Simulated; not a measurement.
**ZnGaNO: densities and their changes**

Space group Pmc2_1. The cell comes from a database of computed structures, not from a measurement.

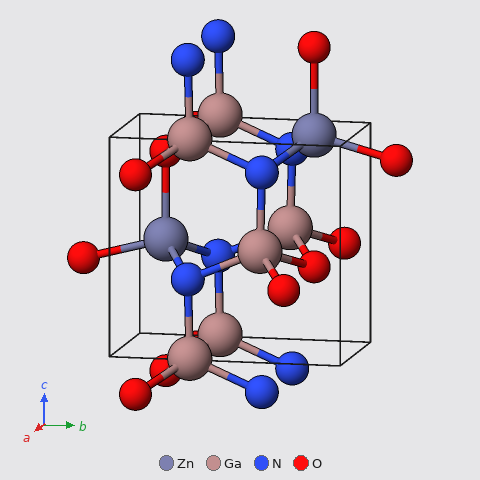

The conventional cell.

Input

```
crystal:
  lattice:
    - [3.269982, 0.0, 0.0]
    - [0.0, 5.623739, 0.0]
    - [0.0, 0.0, 5.304664]
  atoms:
    - { symbol: Zn, position: [0.5, 0.17842, 0.489966] }
    - { symbol: Zn, position: [0.5, 0.82158, 0.989966] }
    - { symbol: Ga, position: [0.0, 0.347903, 0.007515] }
    - { symbol: Ga, position: [0.0, 0.652097, 0.507515] }
    - { symbol: "N", position: [0.0, 0.339409, 0.366548] }
    - { symbol: "N", position: [0.0, 0.660591, 0.866548] }
    - { symbol: O, position: [0.5, 0.178427, 0.889967] }
    - { symbol: O, position: [0.5, 0.821573, 0.389967] }
basis:
  ecutwfc: 500
  fft_grid_basis: typed
kpoints:
  mp_grid: { grid: [8, 6, 6] }
hamiltonian:
  xc: pbe
  pseudopotentials: { kind: paw }
scf:
  occupations: { method: gaussian, width: 0.05 }
output:
  forces: true
  stress: true
  eigenvalues: true
  bader: true
  write_density: true
  volumetric_format: npy
  elf: true
```

Run with:

```sh
dft run input.yaml --threads 2 --pin off --max-ram 4096MiB --backend cpu --events-out ev --progress --plain --runs-dir out
```

The picture shows the conventional cell (a = 3.27 Å, b = 5.62 Å, c = 5.30 Å, α = 90.00°, β = 90.00°, γ = 90.00°).

All numbers below come from DFT PBE, scalar-relativistic, plane waves, PAW.

Core electrons are frozen (PAW), so the maps are meaningful between the atoms, not at the nuclei.

### 1. Bonding charge

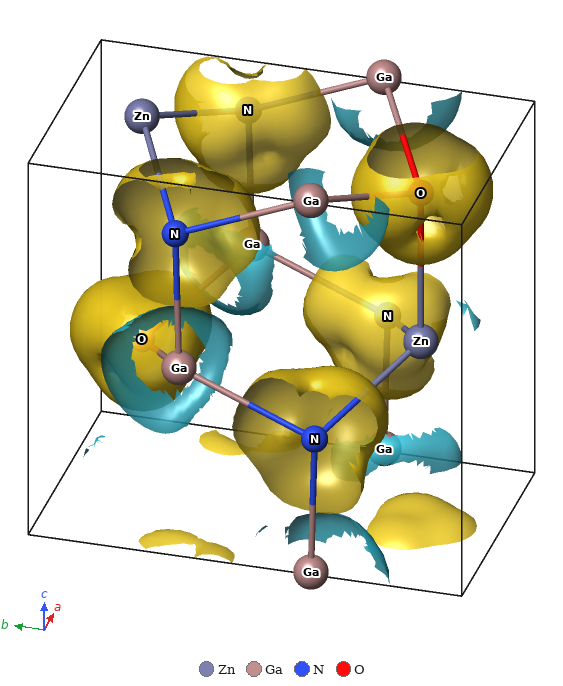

Deformation density (self-consistent density less superposed neutral spherical atoms): yellow surfaces at +0.08 and cyan ones at −0.08 e/Å³, in the conventional cell seen at an oblique angle (the regions close to the nuclei are left out). Cores are masked to 0.8 Å (Zn), 0.8 Å (Ga), 0.6 Å (N) and 0.6 Å (O).

**Read the map: where is density gained and where lost?**

Ga–N (1.91 Å): Δρ is +0.15 e/Å³ at the midpoint (close to a masked core, so read it with care).
- N–Zn (1.98 Å): Δρ is +0.08 e/Å³ at the midpoint (close to a masked core, so read it with care).
- Ga–O (1.99 Å): Δρ is +0.07 e/Å³ at the midpoint (close to a masked core, so read it with care).
- O–Zn (2.08 Å): Δρ is +0.03 e/Å³ at the midpoint (close to a masked core, so read it with care).
- Over the whole cell, outside the masked cores, the largest gain lies at the edge of the masked core of N, and the largest loss lies at the edge of the masked core of Ga.
- In all about 0.28 e an atom is rearranged against the free atoms.
- Bader charges: Zn +1.11, Ga +1.64, N −1.50 and O −1.25 e.

### 2. One group of states

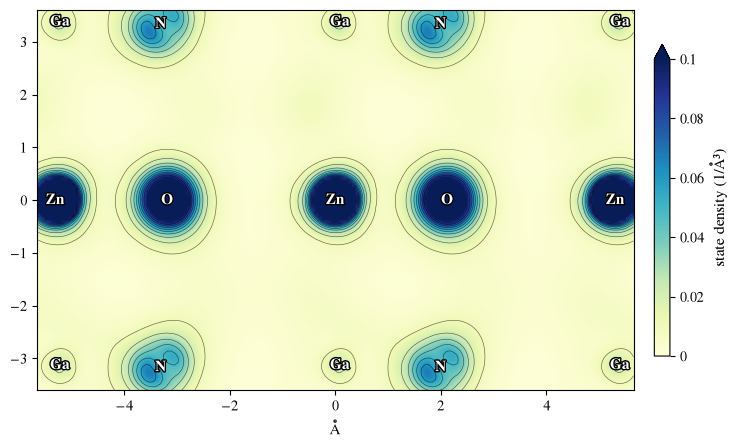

Density of the Kohn–Sham states from −4.9 to −2.5 eV about the valence-band maximum (the middle third of the upper valence band), scaled to one electron a cell: a map on the (11̄0) plane of the conventional cell.

**What is the character of these states?**

Projected on a minimal set of atomic orbitals (Löwdin), they are O 2p (40 %), Zn 3d (30 %) and N 2p (20 %). In space (atomic cells sized by Bader volumes) the density divides as O about 40 %, Zn about 35 %, N about 20 % and Ga about 10 %. Little of the density lies between the atoms' surroundings.

### 3. Doping

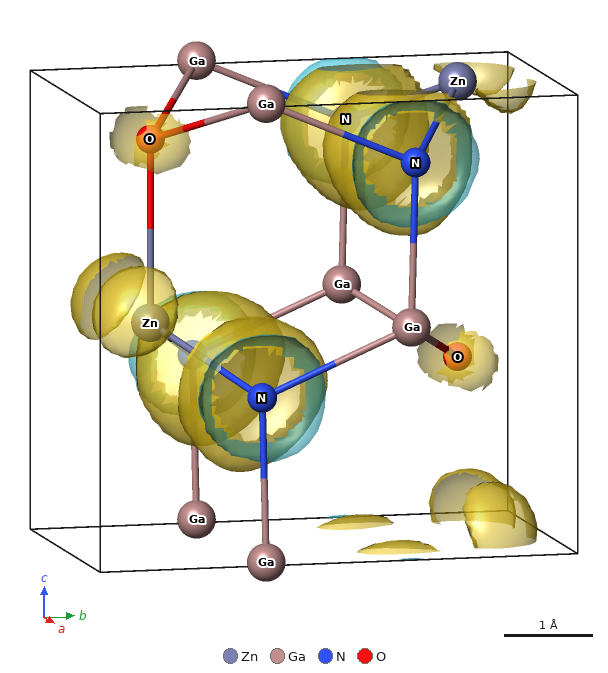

*Where the hole sits when 0.5 electron is taken from the 8-atom cell of the calculation (uniform compensating background, atoms fixed); the change of density for each carrier, counted positive where the carrier is: yellow surfaces at +0.02 and cyan ones at −0.02 1/Å³, in the conventional cell seen slightly off an axis (the regions close to the nuclei are left out). Cores are masked to 0.8 Å (Zn), 0.8 Å (Ga), 0.6 Å (N) and 0.6 Å (O).*

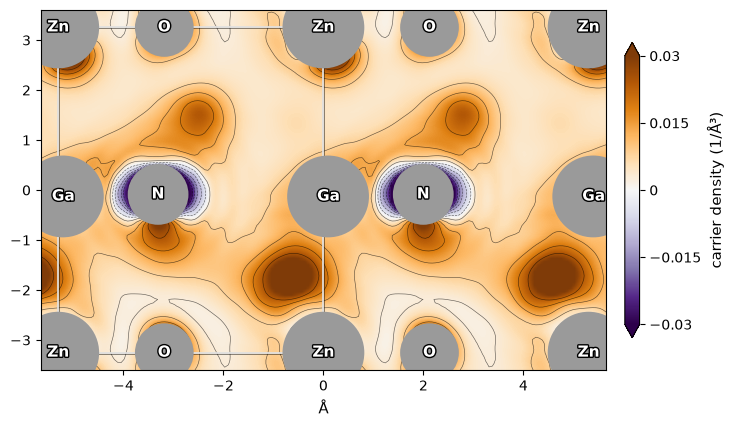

The same field as a map on the (11̄0) plane of the conventional cell, with grey discs over the atomic cores.

**Describe the change of density.**

Summed over atomic cells sized by the Bader volumes, the hole divides as N about 40 %, Zn about 25 %, O about 20 % and Ga about 15 %; the most favoured element is N, which fills 30 % of the volume. Over the whole cell, outside the cores, it is densest at the edge of the masked core of N. Screening moves a further 0.1 e the other way for each carrier. These are shares of the net change, screening included; the states that take the carrier can be more concentrated. This is very heavy doping, far beyond the dilute limit.

### 4. Another level of theory

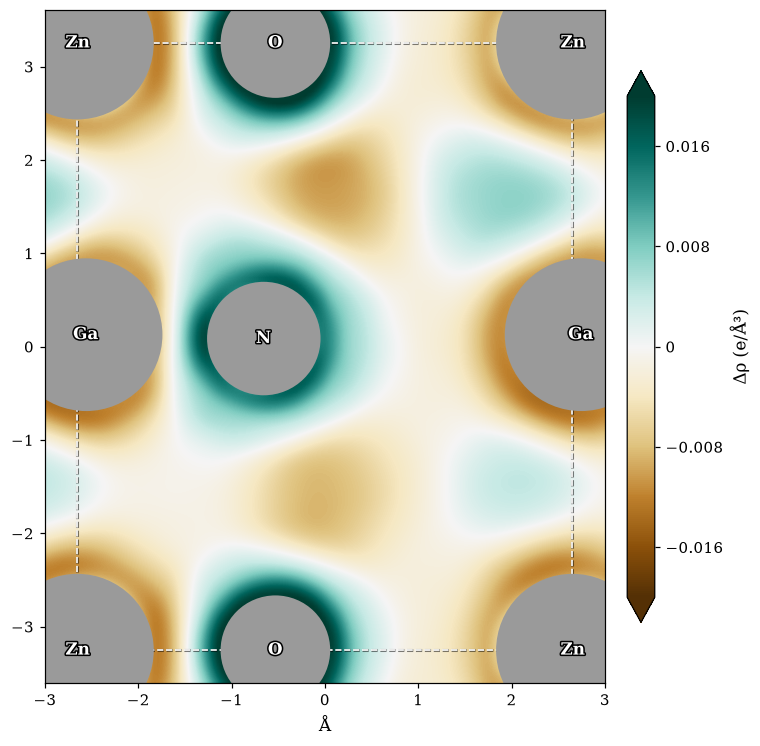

ZnGaNO: difference of two self-consistent densities at the same geometry, ρ(r2SCAN) − ρ(PBE), on the (110) plane of the conventional cell. Grey discs cover the cores, where the PAW densities can't be compared. Cores are masked to 0.8 Å (Zn), 0.8 Å (Ga), 0.6 Å (N) and 0.6 Å (O).

Both runs: unnamed code, scalar-relativistic, plane waves and PAW, same cutoff, k-points and PAW files (made with PBE).

**How does the change of level move the electrons?**

Against PBE, and outside the masked cores, the largest gain lies at the edge of the masked core of O, and the largest loss lies at the edge of the masked cores of Zn and Ga. Bader charges are Zn +1.11, Ga +1.64, N −1.50 and O −1.25 e with PBE and Zn +1.18, Ga +1.73, N −1.59 and O −1.31 e with r2SCAN. At this volume the pressure is 0 GPa with PBE and −6 GPa with r2SCAN. The gap on the mesh is 0.33 eV with PBE and 0.68 eV with r2SCAN.

### 5. Taking out a sublattice

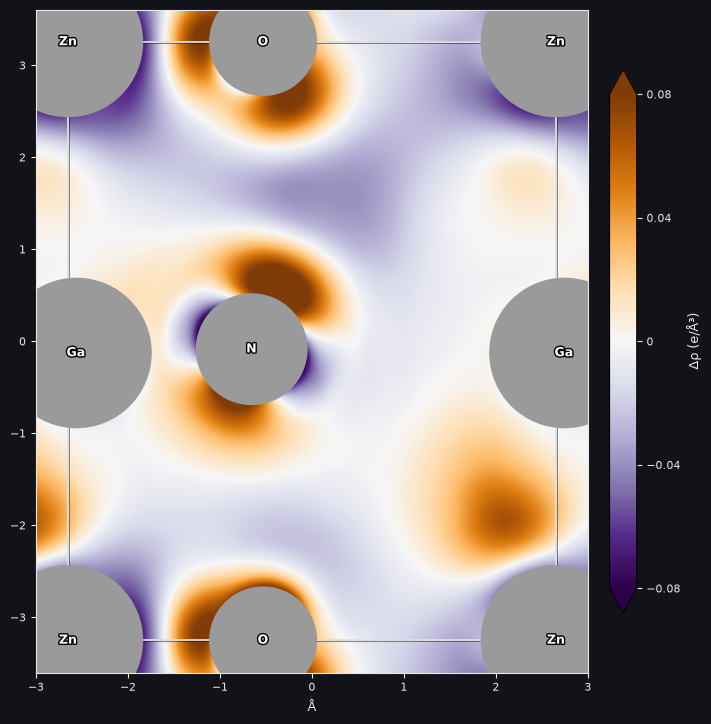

Density of the crystal less the densities of its Zn sublattice and of the rest (Ga, N and O), each computed alone with the atoms in place (the rest with spin, the Zn sublattice without): a map on the (11̄0) plane of the conventional cell, with grey discs over the atomic cores. Cores are masked to 0.8 Å (Zn), 0.8 Å (Ga), 0.6 Å (N) and 0.6 Å (O).

**What does the difference density show?**

Over the whole cell, outside the masked cores, the largest gain lies at the edge of the masked core of N, and the largest loss lies at the edge of the masked core of N. About 0.6 e is rearranged for each Zn atom. By Bader's partition Zn carries +1.11 e, so it gives electrons to the rest.

**What is E(crystal) − E(Zn sublattice) − E(rest) for each Zn atom?**

E(crystal) − E(Zn sublattice) − E(rest) is −5.9 eV for each Zn atom (negative: bound). The references are the frozen sublattices, not the elements, so this isn't a formation energy. A moment in a sublattice run without spin would make it less negative.

### 6. Putting it together

The hole favours N (40 % of it on 30 % of the volume), in line with the top of the valence band, which is mainly N 2p. A carrier enters the states at the band edge, and screening then spreads part of it over the cell.

Run times: 2.1 min (base cell), 35 s (state densities), 120 s (hole), 2.6 min (r2SCAN), 2.3 min (the rest) and 15 s (sublattice Zn), on 2 threads of Arm Neoverse N1 (shared host).
